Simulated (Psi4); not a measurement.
# CBr2F2 (dibromodifluoromethane): B3LYP/6-31G(d) (Cartesian functions)

Aim: the energy change on altering one bond length of CBr2F2 (dibromodifluoromethane) at B3LYP/6-31G* (Cartesian functions), from 2 runs. 

The results are computed with Psi4 1.11.

1 further run of the same task is left out (it didn't finish).

**The experiment to reproduce.**

NIST CCCBDB quotes, for the gas: dipole moment 0.66 D.

The runs below are set against these values where they give the same quantity.

## 1. The system as given

CBr2F2: 5 atoms, total charge 0, spin state singlet. SMILES: `FC(F)(Br)Br`. The coordinates come from a PBE0-D4/def2-TZVP relaxation.

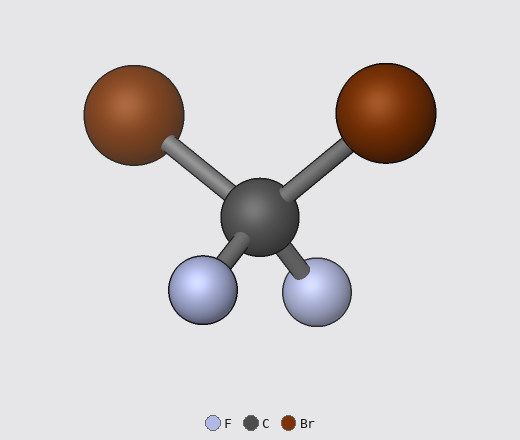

The structure, seen from a chosen angle (fluorine light blue, carbon dark grey, bromine brown).

## 2. The energy at B3LYP/6-31G(d) (Cartesian functions)

input.dat reads:

```
memory 1600 MB

molecule {
  0 1
  F     -0.970400    -0.113400     0.986300
  C      0.004800    -0.087600     0.090900
  F      0.914800    -0.981400     0.446600
  Br    -0.709300    -0.561200    -1.642100
  Br     0.810000     1.669900     0.077000
  symmetry c1
  no_reorient
  no_com
}

set {
  puream false
  e_convergence 1e-09
  d_convergence 1e-08
  scf_type pk
  dft_radial_points 99
  dft_spherical_points 590
}

E, wfn = energy('b3lyp/6-31G*', return_wfn=True)
oeprop(wfn, 'MAYER_INDICES', 'WIBERG_LOWDIN_INDICES', 'QUADRUPOLE')
```

The run is started by

```bash
$ psi4 -i input.dat -o output.dat -n 1
```

output.dat:

```text
[...]
  Running in c1 symmetry.
[...]
  Nuclear repulsion =  629.560197423438240
[...]
  Multiplicity = 1
[...]
  Nalpha       = 47
  Nbeta        = 47
[...]
    Number of basis functions: 115
[...]
   @RKS iter   1: -5384.82959510164528   -2.32598e+00   2.03535e-02 DIIS/ADIIS
[...]
   @RKS iter  11: -5385.52723926813269   -7.27596e-12   5.58056e-09 DIIS
[...]
    Orbital Energies [Eh]
    ---------------------
    Doubly Occupied:
       1A   -482.889590     2A   -482.889585     3A    -62.548583
       4A    -62.548578     5A    -56.369893     6A    -56.369887
       7A    -56.365775     8A    -56.365770     9A    -56.365752
      10A    -56.365747    11A    -24.763071    12A    -24.763058
      13A    -10.465998    14A     -8.736189    15A     -8.736184
      16A     -6.567372    17A     -6.567362    18A     -6.553001
      19A     -6.552995    20A     -6.552949    21A     -6.552943
      22A     -2.660774    23A     -2.660756    24A     -2.656694
      25A     -2.656642    26A     -2.656640    27A     -2.656631
      28A     -2.645249    29A     -2.645247    30A     -2.645243
      31A     -2.645242    32A     -1.323886    33A     -1.256772
      34A     -0.859913    35A     -0.809597    36A     -0.689444
[...]
  @RKS Final Energy: -5385.52723926813269
   => Energetics <=
    Nuclear Repulsion Energy =            629.5601974234382396
    One-Electron Energy =               -8747.7007171348705015
    Two-Electron Energy =                2900.7047479155780820
    DFT Exchange-Correlation Energy =    -168.0914674722777420
    Empirical Dispersion Energy =           0.0000000000000000
    VV10 Nonlocal Energy =                  0.0000000000000000
    Total Energy =                      -5385.5272392681326892
[...]
 Multipole Moments:
 ------------------------------------------------------------------------------------
     Multipole            Electronic (a.u.)      Nuclear  (a.u.)        Total (a.u.)
 ------------------------------------------------------------------------------------
 L = 1.  Multiply by 2.5417464519 to convert [e a0] to [Debye]
 Dipole X            :         -5.7656330            5.7691449            0.0035119
 Dipole Y            :        -53.6671069           53.7167879            0.0496810
 Dipole Z            :         78.0481560          -78.1156088           -0.0674529
 Magnitude           :                                                    0.0838477
 L = 2.  Multiply by 1.3450342976 to convert [e a0^2] to [Debye ang]
 Quadrupole XX       :       -240.4790803          202.0479276          -38.4311527
 Quadrupole XY       :       -192.7047546          193.4857936            0.7810390
[...]
```

Run time: 19 s. Hardware: 1 thread of Intel Xeon Platinum 8259CL at 2.50GHz (Skylake/Cascade Lake), shared host; peak memory 0.67 GiB.

## 3. The distorted shape: energy and forces at B3LYP/6-31G(d) (Cartesian functions)

job.in reads:

```
memory 1600 MB

molecule system {
  0 1
  F     -2.29028192    -1.21067383     1.87171703
  C     -0.44742101    -1.16191889     0.17965626
  F      1.27222977    -2.85095610     0.85183185
  Br    -1.79687443    -2.05689319    -3.09523911
  Br     1.53067816     3.15565366     0.14550891
  units bohr
  symmetry c1
}

set globals {
  reference rks
  puream false
  e_convergence 1e-09
  d_convergence 1e-08
  scf_type pk
  dft_radial_points 99
  dft_spherical_points 590
}

e_tot, wfn = gradient("b3lyp/6-31G*", return_wfn=True)
oeprop(wfn, "WIBERG_LOWDIN_INDICES", "DIPOLE", "LOWDIN_CHARGES")
print_variables()
```

The run is started by

```bash
$ psi4 job.in job.out -n 1
```

job.out, shortened:

```text
[...]
  Running in c1 symmetry.
[...]
  Nuclear repulsion =  568.817042321706595
[...]
  Multiplicity = 1
[...]
  Nalpha       = 47
  Nbeta        = 47
[...]
    Number of basis functions: 115
[...]
   @RKS iter   1: -5384.68070782189261   -2.50095e+00   2.06150e-02 ADIIS/DIIS
[...]
   @RKS iter  13: -5385.48975500769848   -5.45697e-12   7.15242e-09 DIIS
[...]
  @RKS Final Energy: -5385.48975500769848
   => Energetics <=
    Nuclear Repulsion Energy =            568.8170423217065945
    One-Electron Energy =               -8626.0507958615035022
    Two-Electron Energy =                2839.7216026293972391
    DFT Exchange-Correlation Energy =    -167.9776040972994338
    Empirical Dispersion Energy =           0.0000000000000000
    VV10 Nonlocal Energy =                  0.0000000000000000
    Total Energy =                      -5385.4897550076984771
[...]
  -Total Gradient:
     Atom            X                  Y                   Z
    ------   -----------------  -----------------  -----------------
       1       -0.011146544460    -0.015060581912     0.003290703606
       2       -0.002569283743    -0.002346525287    -0.005129155558
       3       -0.003169101614    -0.018741758112     0.001008782695
       4       -0.003409163996    -0.008874791216     0.002350438708
       5        0.020292544088     0.045020587719    -0.001521277240
[...]
 Multipole Moments:
 ------------------------------------------------------------------------------------
     Multipole            Electronic (a.u.)      Nuclear  (a.u.)        Total (a.u.)
 ------------------------------------------------------------------------------------
 L = 1.  Multiply by 2.5417464519 to convert [e a0] to [Debye]
 Dipole X            :          0.1112124           -0.4862084           -0.3749960
 Dipole Y            :          2.3919526           -3.0817007           -0.6897481
 Dipole Z            :         -3.4585294            3.2580926           -0.2004367
 Magnitude           :                                                    0.8102773
[...]
```

Wall time 35 s (1 thread of Intel Xeon Platinum 8259CL at 2.50GHz (Skylake/Cascade Lake), shared host); peak memory 0.67 GiB.

## 4. Summary of results

At B3LYP/6-31G* (Cartesian functions):

```
                                                          quantity           value
                                         first shape: total energy  -5385.52724 Eh
                                        first shape: dipole moment          0.21 D
                                          first shape: HOMO energy        -8.20 eV
                                          first shape: LUMO energy        -1.88 eV
                                        first shape: HOMO–LUMO gap         6.31 eV
                                     distorted shape: total energy  -5385.48976 Eh
                                    distorted shape: dipole moment          2.06 D
                                      distorted shape: HOMO energy        -7.93 eV
                                      distorted shape: LUMO energy        -4.36 eV
                                    distorted shape: HOMO–LUMO gap         3.57 eV
                         distorted shape: largest force on an atom      2.541 eV/Å
energy change with the C2–Br5 bond stretched from 1.933 to 2.513 Å        1.020 eV
```

**Reading.** With the C2–Br5 bond stretched from 1.933 to 2.513 Å the energy rises by 1.02 eV (98 kJ/mol). The first shape isn't relaxed at this level, so the change isn't measured from a minimum. Experiment gives 0.66 D for the dipole moment (NIST CCCBDB), so the computed value is 0.45 D (68 %) too low.
